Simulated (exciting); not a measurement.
# WS: 7 runs along one coordinate

System: WS (2 atoms in the cell).
Method: Kohn-Sham DFT of a periodic cell, PBEsol, all-electron LAPW+lo, shipped species files, no spin polarisation (exciting sodium).

The 7 runs differ only in the geometry, by an even scaling of the cell at fixed fractional positions. The structure was made by swapping elements on the sites of another compound; it need not be a known phase.

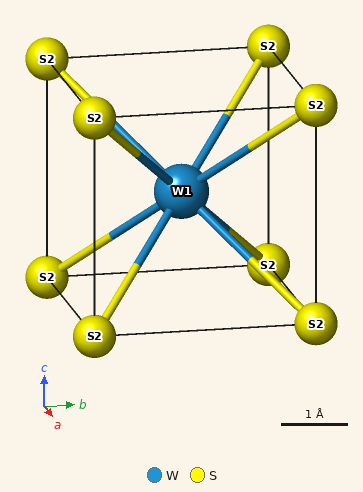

Figure 1. The structure of run 4 (ball-and-stick view of the cell of the calculation, seen slightly off an axis; atoms are numbered from 1 in the order of the input). An atom can appear more than once, as a periodic image.

**Input of run 4**
```
<input>
  <title>WS</title>
  <structure speciespath="./" tshift="false">
    <crystal scale="1">
      <basevect>6.509820168033 0.000000000000 0.000000000000</basevect>
      <basevect>0.000000000000 6.509820168033 0.000000000000</basevect>
      <basevect>0.000000000000 0.000000000000 6.509820168033</basevect>
    </crystal>
    <species speciesfile="W.xml" rmt="2.3">
      <atom coord="0.500000000000 0.500000000000 0.500000000000"/>
    </species>
    <species speciesfile="S.xml" rmt="1.9">
      <atom coord="0.000000000000 0.000000000000 0.000000000000"/>
    </species>
  </structure>
  <groundstate do="fromscratch" ngridk="8 8 8" rgkmax="7.5" gmaxvr="14" lmaxapw="10" lmaxmat="10" lmaxvr="8" xctype="GGA_PBE_SOL" stype="Fermi Dirac" swidth="0.00183747" nempty="14" ValenceRelativity="iora*" epsengy="1e-05" epspot="1e-05" maxscl="60" tforce="true" outputlevel="normal"/>
  <properties>
    <chargedensityplot>
      <plot3d>
        <box grid="18 18 18">
          <origin coord="0 0 0"/>
          <point coord="1 0 0"/>
          <point coord="0 1 0"/>
          <point coord="0 0 1"/>
        </box>
      </plot3d>
    </chargedensityplot>
    <elfplot>
      <plot3d>
        <box grid="18 18 18">
          <origin coord="0 0 0"/>
          <point coord="1 0 0"/>
          <point coord="0 1 0"/>
          <point coord="0 0 1"/>
        </box>
      </plot3d>
    </elfplot>
    <exccplot>
      <plot3d>
        <box grid="18 18 18">
          <origin coord="0 0 0"/>
          <point coord="1 0 0"/>
          <point coord="0 1 0"/>
          <point coord="0 0 1"/>
        </box>
      </plot3d>
    </exccplot>
  </properties>
</input>
```

Command:
```bash
OMP_NUM_THREADS=1 exciting_smp
```

Lattice vectors (Å) and fractional positions of run 4:
```
   3.444848    0.000000    0.000000
   0.000000    3.444848    0.000000
   0.000000    0.000000    3.444848
W   0.500000  0.500000  0.500000
S   0.000000  0.000000  0.000000
```

Run 5 has the same physical settings and fractional positions; its lattice vectors (Å) are:
```
   3.467663    0.000000    0.000000
   0.000000    3.467663    0.000000
   0.000000    0.000000    3.467663
```

**Results, with one run withheld**

| run | volume per atom (Å³) | free energy per atom, from the lowest run given (meV) |
| --- | --- | --- |
| 1 | 19.214 | 0.00 |
| 2 | 19.622 | 102.39 |
| 3 | 20.031 | 204.49 |
| 4 | 20.440 | 307.19 |
| 5 | 20.849 | ? |
| 6 | 21.258 | 508.74 |
| 7 | 21.666 | 607.89 |

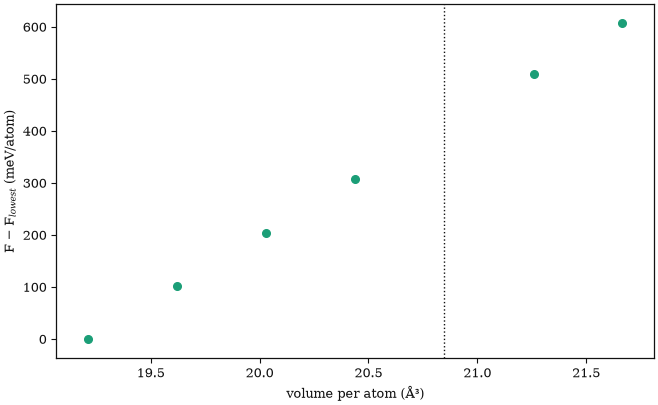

Figure 2. Free energy per atom of the runs given; the dotted line marks run 5.

What should run 5 give?

A cubic polynomial in V^(−2/3) (the Birch–Murnaghan form), fitted to the 6 runs given, misses them by at most 0.29 meV per atom. With x = V^(−2/3) − 0.13420 Å⁻², it reads F = 282.25 − 56711 x + 4.297e+05 x² + 6.4873e+06 x³ (meV per atom). At run 5 it gives 408.39 meV per atom, and the run itself gives 408.61. The fit has no minimum inside this range.

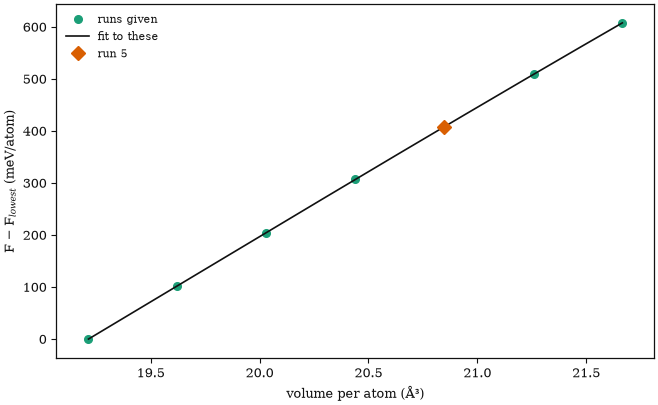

Figure 3. The fit and the withheld run.

**Some lines of the output (run 5)**
```
[...]
 Absolute change in total energy   (target) :  0.778832E-04  ( 0.100000E-04)
 Total energy                               :    -16559.85578731
 Fermi energy                               :         0.30546753
 DOS at Fermi energy (states/Ha/cell)       :        98.76533160
 Absolute change in total energy   (target) :  0.141057E-04  ( 0.100000E-04)
 Total energy                               :    -16559.85579615
 Fermi energy                               :         0.30546752
 DOS at Fermi energy (states/Ha/cell)       :        98.76535802
 Absolute change in total energy   (target) :  0.884363E-05  ( 0.100000E-04)
 Total energy                               :    -16559.85579853
 DOS at Fermi energy (states/Ha/cell)       :        98.76536207
 Absolute change in total energy   (target) :  0.237755E-05  ( 0.100000E-04)
 Total energy                               :    -16559.85579929
 DOS at Fermi energy (states/Ha/cell)       :        98.76536388
```

Notes: Spin–orbit coupling is left out, which matters for W.

Wall times with 2 atoms in the input: PBEsol equation of state (6 runs), 75 s to 1.8 min each; PBEsol single point, 1.9 min. They ran on one thread of Arm Neoverse V2. Each time covers all that its run computed. The hosts were shared with other jobs.
